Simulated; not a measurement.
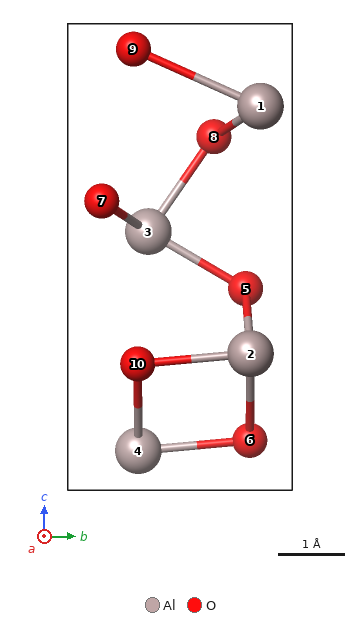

The input geometry (ball-and-stick view of the cell of the calculation, along the a axis; atoms are numbered from 1 in the order of the input).

Al2O3: field-gradient calculation

The run: field-gradient calculation of Al2O3 (Pmn2₁, 10 atoms in the cell). Method and program: DFT, LDA, plane-wave PAW, default files, scalar-relativistic, no spin polarisation.

It belongs to a series of runs on one base structure; here: functional LDA at the relaxed positions. Figures and captions count atoms from 1; the log counts them from 0 in places.

**What the program printed**
```
Warning: at least one further symmetry operation maps every atom of the structure, as the run holds it, onto an atom to within 2.71e-5 (fractional), and is not used: no operation is sought that the atoms, as the run holds them, miss by more than 2.00e-5, twice crystal.symmetry.tolerance (1.0e-5). The run uses 1 unitary operations. The run imposes no operation that its atoms and lattice do not hold. Figures that only the operations left out would make equal are not made equal, and some can differ by far more than the structure misses those operations by: interpolated phonon frequencies and what the tetrahedron methods give by atom among them (crystal.symmetry.tolerance lists what is known). If the more symmetric structure is meant (of a frozen-density pass: in the run whose state it reads), write the positions to more decimals or symmetrise them. If the atoms are displaced on purpose, the operation is rightly left out
Engine: dft, aarch64-unknown-linux-gnu
Pseudopotentials: kind: paw
Pseudopotential: Al, paw, valence charge 3, recommended cutoff 420 eV (normal), Al.paw
Pseudopotential: O, paw, valence charge 6, recommended cutoff 420 eV (normal), O.paw
Functional definition: SPW92
  exchange = slater_x
  correlation = pw_c
Crystal: 10 atoms, lattice volume = 67.131 Å³
Basis set: ecut = 420 eV, 1325 PW (Γ)
Bands: 34, of which v1, the nominal top of the filled ones, is band 24 counted from 1 (23 counted from 0)
Symmetry: 1 space group operations
Space group: P1 (ITA 1), of the structure as read, at distance tolerance 4.1e-5 Å
k-points: 248 of 495 (time reversal used)
Non-local potential: Al, projectors of the file, l = 0: 2, l = 1: 2, l = 2: 1
Non-local potential: O, projectors of the file, l = 0: 2, l = 1: 2, l = 2: 1
PAW form: soft (Blöchl's): semilocal exchange-correlation on the pseudo side does not see the compensation charge
PAW frozen core: Al, regenerated for the run's functional, and the local potential with it (the file was generated under x = pbe(κ = 0.804, μ = 0.2195149727645171), c = pbe(β = 0.06672455060314922))
PAW frozen core: O, regenerated for the run's functional, and the local potential with it (the file was generated under x = pbe(κ = 0.804, μ = 0.2195149727645171), c = pbe(β = 0.06672455060314922))
PAW one-centre angular grid: Al, 110 points (default); XC on 64 Gauss nodes
PAW one-centre angular grid: O, 110 points (default); XC on 64 Gauss nodes
Initial density: superposition of atomic densities (neutral atoms: chi_scale 0, normalization atom), corrected by the library's trained network
Initial wavefunctions: pseudopotential atomic-orbital guess
Functional: x = slater, c = lda
SCF iter   1: F=—  HF=-5392.408051 eV  |F-HF|=—  |Δ(HF+E_count)|=         —  Δρ=2.14e-2  dr2=2.67e-1  ethr=1.77e-3  ⟨swp⟩=8.5  Hψ=49201  notcnv=0  defer=15
preconditioner: auto → Resta (q_TF=auto, 2.580 Å⁻¹)  ε∞=3.8  [insulator: Δε(μ)=5.627 eV  Ē_g=18.922 eV  σ=0.020 eV  W_gap=1.00  n_scr=20 (ndim 8)  ℏωp=31.4 eV  f_vac=0.000  D(μ)=0.00/eV (n_scr^D=0)  ε∞_Penn≈3.8]
SCF iter   2: F=—  HF=-5392.323391 eV  |F-HF|=—  |Δ(HF+E_count)|=   8.47e-2  Δρ=4.99e-3  dr2=1.96e-2  ethr=5.56e-4  ⟨swp⟩=2.5  Hψ=15955  notcnv=0  defer=1384
SCF iter   3: F=—  HF=-5392.318140 eV  |F-HF|=—  |Δ(HF+E_count)|=   5.25e-3  Δρ=2.32e-3  dr2=4.32e-3  ethr=4.09e-5  ⟨swp⟩=3.2  Hψ=12476  notcnv=0  defer=1384
SCF iter   4: F=—  HF=-5392.316499 eV  |F-HF|=—  |Δ(HF+E_count)|=   1.64e-3  Δρ=4.48e-4  dr2=8.91e-5  ethr=9.01e-6  ⟨swp⟩=2.2  Hψ=11598  notcnv=0  defer=1384
SCF iter   5: F=—  HF=-5392.316484 eV  |F-HF|=—  |Δ(HF+E_count)|=   1.59e-5  Δρ=2.41e-4  dr2=2.84e-5  ethr=1.86e-7  ⟨swp⟩=2.0  Hψ=13082  notcnv=0  defer=1384
SCF iter   6: F=—  HF=-5392.316475 eV  |F-HF|=—  |Δ(HF+E_count)|=   8.82e-6  Δρ=2.81e-5  dr2=3.57e-7  ethr=5.93e-8  ⟨swp⟩=2.0  Hψ=12038  notcnv=0  defer=1384
SCF iter   7: F=-5392.316475 eV  HF=-5392.316475 eV  |F-HF|=4.39e-8  |Δ(HF+E_count)|=   4.31e-8  Δρ=1.19e-5  dr2=5.71e-8  ethr=2.08e-10  ⟨swp⟩=16.7  Hψ=68440  notcnv=0
SCF 1 converged in 7 iterations: F = -5392.316475 eV  dr2 = 5.71e-8
  greatest PAW one-centre occupation: 0.873 electrons in one spin orbital (limit 2), on the O atom at site 7 (counted from 0), in its partial waves of l = 0
SCF converged after 7 iterations
Free energy (F): -5392.316475 eV
Harris-Foulkes:  -5392.316475 eV  (|F-HF|=4.39e-8)
Internal energy: -5392.316475 eV  (E = F + TS)
E sigma→0 (E₀):  -5392.316475 eV
Fermi energy:    15.501117 eV
--- Per-component energies (eV) ---
  E_band       = 194.158541
  E_kinetic    = 1236.200093
  E_local      = -1746.665156  (includes V_loc(G=0)·N_el)
  E_nonlocal   = 353.588095
  E_hartree    = 658.004736
  E_xc         = -619.293840
  E_vxc        = -710.739092  (∫ρ·V_xc dr)
  E_paw        = -2672.413119  (= ΣΔE_a)
  E_vpaw       = -254.253740  (= ΣTr[D̂ρ^β])
  E_aug_tail   = 0.016033  (compensation charges beyond the density's cutoff)
  E_ewald      = -2602.557711
  E_core_change = 0.804395  (= ΣΔE_core)
  E_smearing   = -0.000000  (= −TS)
  E_closure    = 0.000000  (closes the sum)
  Σ components = -5392.316475   (vs F -5392.316475, Δ=0.00e0)
--- Forces (eV/Å), atoms counted from 1 ---
  atom   1  Al    -0.00044935     0.00579085    -0.20668369
  atom   2  Al     0.00019691    -0.00465594     0.06506197
  atom   3  Al     0.00009917     0.00614528     0.20574969
  atom   4  Al     0.00001946    -0.00539502    -0.06499500
  atom   5  O     -0.00023478    -0.08515480    -0.14263999
  atom   6  O      0.00044517    -0.00407754     0.16144086
  atom   7  O     -0.00060107     0.08865227     0.01474711
  atom   8  O      0.00011226     0.08876673    -0.01452896
  atom   9  O     -0.00005201    -0.08528796     0.14280341
  atom  10  O      0.00042514    -0.00478547    -0.16095922
  max |Σ_I F_I| component: 3.91e-5 eV/Å
--- Stress (GPa, compression-positive) ---
       99.636096      -0.005375      -0.001135
       -0.005375      89.740018       0.003469
       -0.001135       0.003469      99.228867
  P = ⅓ Tr σ = 96.2017 GPa (962.017 kbar)
--- PAW observables at the nuclei: V_zz in 10²¹ V/m², potentials from the cell's mean, atoms counted from 1 ---
  atom   1  Al V_zz =    +5.173021   η = 0.4917   by run symmetry: allowed   C_q = +18.3372 MHz
            electrostatic potential = -1238.312156 V   contact ρ = 9980.895474 e/Å³
  atom   2  Al V_zz =    +2.635722   η = 0.0323   by run symmetry: allowed   C_q = +9.3430 MHz
            electrostatic potential = -1237.274375 V   contact ρ = 9979.517505 e/Å³
  atom   3  Al V_zz =    +5.172311   η = 0.4919   by run symmetry: allowed   C_q = +18.3347 MHz
            electrostatic potential = -1238.312765 V   contact ρ = 9980.896206 e/Å³
  atom   4  Al V_zz =    +2.635128   η = 0.0321   by run symmetry: allowed   C_q = +9.3409 MHz
            electrostatic potential = -1237.274452 V   contact ρ = 9979.517368 e/Å³
  atom   5  O  V_zz =    -5.661440   η = 0.3370   by run symmetry: allowed   C_q = +3.5017 MHz
            electrostatic potential = -629.789929 V   contact ρ = 2121.736810 e/Å³
  atom   6  O  V_zz =    -2.616630   η = 0.3467   by run symmetry: allowed   C_q = +1.6184 MHz
            electrostatic potential = -628.546178 V   contact ρ = 2121.637463 e/Å³
  atom   7  O  V_zz =    -6.017565   η = 0.6805   by run symmetry: allowed   C_q = +3.7220 MHz
            electrostatic potential = -631.013047 V   contact ρ = 2121.407269 e/Å³
  atom   8  O  V_zz =    -6.018536   η = 0.6804   by run symmetry: allowed   C_q = +3.7226 MHz
            electrostatic potential = -631.013091 V   contact ρ = 2121.406809 e/Å³
  atom   9  O  V_zz =    -5.661794   η = 0.3370   by run symmetry: allowed   C_q = +3.5019 MHz
            electrostatic potential = -629.789809 V   contact ρ = 2121.736834 e/Å³
  atom  10  O  V_zz =    -2.617961   η = 0.3461   by run symmetry: allowed   C_q = +1.6193 MHz
            electrostatic potential = -628.546370 V   contact ρ = 2121.637250 e/Å³
--- Band table (eV; the first three rows and the last of 248) ---
  k-point 0: bands = ["-10.4218", "-7.9933", "-7.9061", "-6.1848", "-5.2583", "-4.4005", "3.2106", "5.2495", "5.3493", "5.6008", "6.1602", "6.2562", "7.6862", "7.7650", "7.7870", "7.8091", "8.8468", "9.2188", "9.5951", "9.7264", "9.8977", "10.4148", "12.2139", "12.6303", "18.3694", "18.4046", "20.1217", "21.2834", "21.5746", "23.0131", "25.2096", "25.2523", "25.8642", "26.3168"]
  k-point 1: bands = ["-10.3921", "-8.4613", "-7.3438", "-6.1936", "-5.3922", "-4.3933", "3.2004", "4.9438", "5.3238", "5.9205", "6.2846", "6.5500", "7.0134", "7.4124", "8.2019", "8.4663", "8.6128", "9.4034", "9.4196", "9.5345", "9.9819", "10.4149", "12.1890", "12.4303", "18.4388", "18.5663", "20.0350", "20.6093", "22.4402", "23.1560", "25.0498", "25.5068", "25.7833", "25.9782"]
  k-point 2: bands = ["-10.3383", "-8.7687", "-6.7853", "-6.2520", "-5.6656", "-4.3853", "3.1824", "4.7600", "5.3597", "5.8726", "6.3396", "6.8792", "7.1811", "7.4903", "7.9517", "8.6350", "8.6507", "9.0835", "9.1295", "9.9724", "10.0592", "10.4144", "11.8683", "12.2911", "18.5587", "18.8957", "19.8543", "20.0812", "23.3102", "23.6633", "24.6772", "25.0221", "25.8269", "26.1542"]
  k-point 247: bands = ["-8.2469", "-7.6246", "-6.6751", "-6.3539", "-5.4799", "-5.2765", "3.8001", "3.9634", "4.2759", "4.7029", "5.4208", "5.7855", "6.1871", "6.6653", "7.3824", "7.5226", "8.0440", "8.2548", "9.1802", "9.4582", "10.0628", "10.4497", "11.2354", "11.4613", "19.4740", "19.7260", "20.4103", "20.7183", "23.0308", "23.1847", "23.7496", "24.1196", "25.3758", "26.0600"]
--- Löwdin populations: 10 sites ---
  site symbol       q [e]
     0     Al      1.6129
     1     Al      1.6728
     2     Al      1.6129
     3     Al      1.6728
     4      O      6.8182
     5      O      6.7976
     6      O      6.8641
     7      O      6.8641
     8      O      6.8182
     9      O      6.7976
  spilling = 0.009770 (of n_electrons = 48.000000)
```

**File populations.tsv**
```
# site	symbol	l	j	q
# orbitals = lowdin
# n_electrons = 48.000000
# spilling = 0.009770
0	Al	0_3S	-	0.420344
0	Al	1_3P	-	1.192559
1	Al	0_3S	-	0.409120
1	Al	1_3P	-	1.263644
2	Al	0_3S	-	0.420350
2	Al	1_3P	-	1.192542
3	Al	0_3S	-	0.409117
3	Al	1_3P	-	1.263652
4	O	0_2S	-	1.565381
4	O	1_2P	-	5.252791
5	O	0_2S	-	1.565197
5	O	1_2P	-	5.232401
6	O	0_2S	-	1.558587
6	O	1_2P	-	5.305502
7	O	0_2S	-	1.558574
7	O	1_2P	-	5.305528
8	O	0_2S	-	1.565382
8	O	1_2P	-	5.252783
9	O	0_2S	-	1.565192
9	O	1_2P	-	5.232414
```

**File v_z.tsv**
```
# z_ang	v_es[eV]	v_tot[eV]
# format = dft-planar-average/11
# xc	lda
# density_cutoff_ev	1680
# datasets	Al=:simpson_from_first_knot:soft:shift=-2310594	O=:simpson_from_first_knot:soft:shift=-566719
# lattice	2.789500000	0.000000000	0.000000000
# lattice	0.000000000	3.400900000	0.000000000
# lattice	0.000000000	0.000000000	7.076200000
# sites	10
# site	13	2.073083206	2.921310467	5.825161007
# site	13	2.072960402	2.769693793	2.071988337
# site	13	0.678333518	1.220872773	3.923574486
# site	13	0.678209410	1.069268211	0.600418513
# site	8	0.678224706	2.695045365	3.058387390
# site	8	0.678101086	2.759541070	0.756226891
# site	8	2.073084856	0.513795793	4.386505189
# site	8	0.678321885	2.214311582	5.362080854
# site	8	2.072965604	0.994684717	6.690169535
# site	8	-0.716644373	1.059077258	1.916076257
0.000000	5.665593e0	-7.102082e0
0.147421	5.740578e0	-7.315004e0
0.294842	5.153698e0	-8.244589e0
0.442263	3.841868e0	-9.836696e0
0.589683	2.432655e0	-1.138372e1
0.737104	1.588225e0	-1.221220e1
0.884525	1.486139e0	-1.215995e1
1.031946	2.153761e0	-1.124078e1
1.179367	3.187108e0	-9.961278e0
1.326788	3.709916e0	-9.329140e0
1.474208	3.298142e0	-9.826427e0
1.621629	2.281548e0	-1.107836e1
1.769050	1.529561e0	-1.208837e1
1.916471	1.532530e0	-1.225536e1
2.063892	2.287165e0	-1.153540e1
2.211313	3.649402e0	-1.005526e1
2.358733	5.022618e0	-8.417065e0
2.506154	5.707968e0	-7.390259e0
2.653575	5.705269e0	-7.092854e0
2.800996	5.294321e0	-7.309192e0
2.948417	4.963461e0	-7.511014e0
3.095838	4.685289e0	-7.685557e0
3.243258	4.715797e0	-7.600996e0
3.390679	5.398628e0	-6.952078e0
3.538100	6.698163e0	-5.758754e0
3.685521	8.087446e0	-4.511112e0
3.832942	7.804347e0	-4.963287e0
3.980363	6.468375e0	-6.467712e0
4.127783	5.274024e0	-7.773731e0
4.275204	4.486454e0	-8.590794e0
4.422625	4.675334e0	-8.388578e0
4.570046	5.997805e0	-7.080262e0
4.717467	7.511928e0	-5.624949e0
4.864888	7.954325e0	-5.218122e0
5.012308	7.630065e0	-5.514148e0
5.159729	6.220926e0	-6.862929e0
5.307150	4.783684e0	-8.278915e0
5.454571	4.448982e0	-8.627237e0
5.601992	5.138156e0	-7.917567e0
5.749413	6.304248e0	-6.650349e0
5.896833	7.650500e0	-5.139950e0
6.044254	8.165936e0	-4.453182e0
6.191675	6.904587e0	-5.569341e0
6.339096	5.525037e0	-6.836669e0
6.486517	4.767759e0	-7.548547e0
6.633938	4.655566e0	-7.704927e0
6.781358	4.928398e0	-7.531784e0
6.928779	5.240219e0	-7.344918e0
```

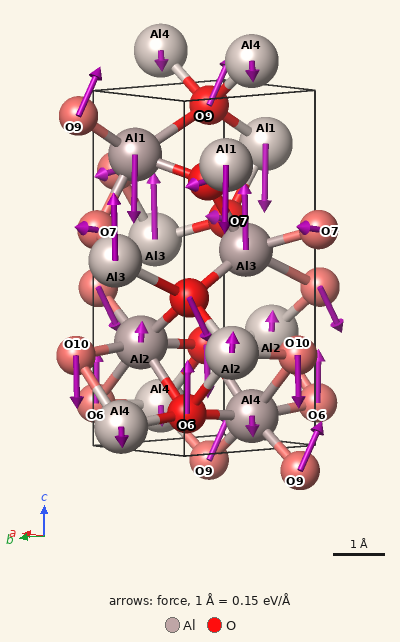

Forces on the atoms as pink arrows (ball-and-stick view of the cell of the calculation, seen at an oblique angle; neighbours outside the cell are drawn fainter; atoms are numbered from 1 in the order of the input). The largest act on Al1, Al3 (0.21 eV/Å); O5, O9 (0.17 eV/Å); O6, O10 (0.16 eV/Å); O7, O8 (0.09 eV/Å), among others. The geometry is not a stationary point of this energy.

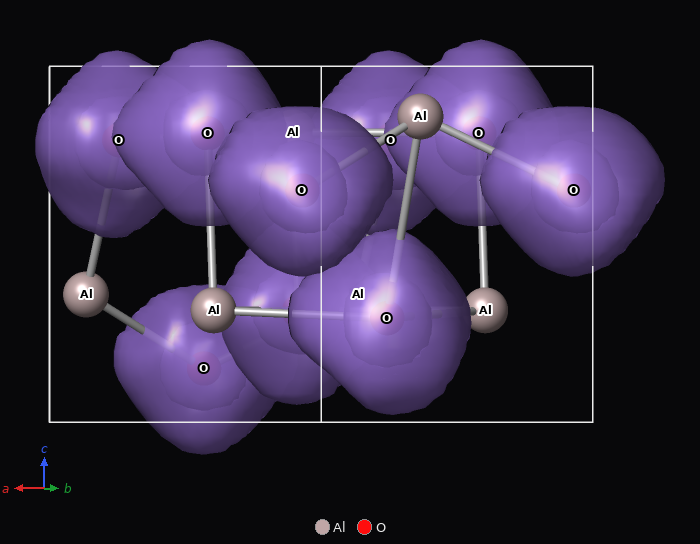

Isosurface of the electron localisation function at 0.75 (purple), seen along [110]. Core shells and regions of very low density are left out. Sticks mark near contacts. The outline is the cell set on symmetry axes. Values along the shortest contacts: Al–O (1.63 Å): the ELF is about 0.85 at the midpoint. Al–O (1.70 Å): the ELF is about 0.80 at the midpoint. Core electrons are frozen (PAW), so the fields are smoothed inside the atomic spheres.

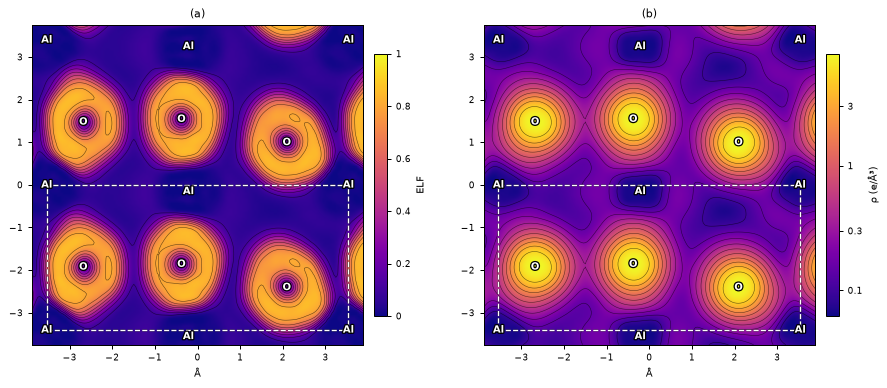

(a) ELF; (b) valence electron density on the (100) plane of the conventional cell. Atoms in the plane: Al and O. Al–O (1.72 Å): the density is about 0.83 e/Å³ at the midpoint; the ELF is about 0.80 at the midpoint. Al–O (1.75 Å): ρ is about 0.77 e/Å³ halfway; the ELF is about 0.80 at the midpoint. Away from the nuclei the density in this plane falls to 0.07 e/Å³ at its lowest.

This output came from the following input.

**Input file**
```yaml
crystal:
  lattice:
    - [2.7895, 0.0, 0.0]
    - [0.0, 3.4009, 0.0]
    - [0.0, 0.0, 7.0762]
  atoms:
    - { symbol: Al, position: [0.743173761, 0.8589815833, 0.8232046871] }
    - { symbol: Al, position: [0.7431297371, 0.8144002448, 0.2928108783] }
    - { symbol: Al, position: [0.2431738728, 0.3589852018, 0.5544747868] }
    - { symbol: Al, position: [0.2431293817, 0.3144074248, 0.0848504159] }
    - { symbol: O, position: [0.2431348652, 0.792450635, 0.4322075959] }
    - { symbol: O, position: [0.2430905488, 0.8114149403, 0.1068690669] }
    - { symbol: O, position: [0.7431743523, 0.1510764189, 0.6198955921] }
    - { symbol: O, position: [0.2431697025, 0.6510957636, 0.7577627617] }
    - { symbol: O, position: [0.7431316019, 0.2924769083, 0.945446643] }
    - { symbol: O, position: [-0.2569078233, 0.311410879, 0.2707775723] }
kpoints:
  mp_grid: { grid: [11, 9, 5] }
scf:
  occupations: { method: fermi_dirac, width: 0.02 }
hamiltonian:
  xc: lda
  pseudopotentials: { kind: paw }
output:
  forces: true
  stress: true
  populations: true
  efg:
    quadrupole_moments_barn: { Al: 0.1466, O: -0.02558 }
    contact_densities: true
  write_density: true
  write_potential: true
  elf: true
  volumetric_format: npy
```

Command:
```bash
dft run input.yaml --threads 4 --pin off --max-ram 8192MiB --backend cpu --events-out ev --progress --plain --runs-dir out
```

**Key numbers**

```csv
quantity,value
outcome,converged
space group (tolerance 0.01 Å),Pmn2₁ (31)
electrons treated,48
free energy,−5392.3165 eV
Fermi energy,15.501 eV
gap on the k-point mesh,5.74 eV
pressure,96.20 GPa
field gradient V_zz (10²¹ V/m²),"Al 5.17, Al 2.64, Al 5.17, Al 2.64, O −5.66, O −2.62, O −6.02, O −6.02 (the first 8 of 10 sites)"
largest force (length of the vector),0.207 eV/Å
hardware,"4 threads of Arm Neoverse V2, 24 GiB of memory available, shared host"
wall time,16 s (CPU time 63 s)
peak memory,0.67 GiB
```

**Remarks**

The source structure is a doubtful database entry. The cell is under a pressure of 96 GPa at this level, so it is not at its equilibrium volume.
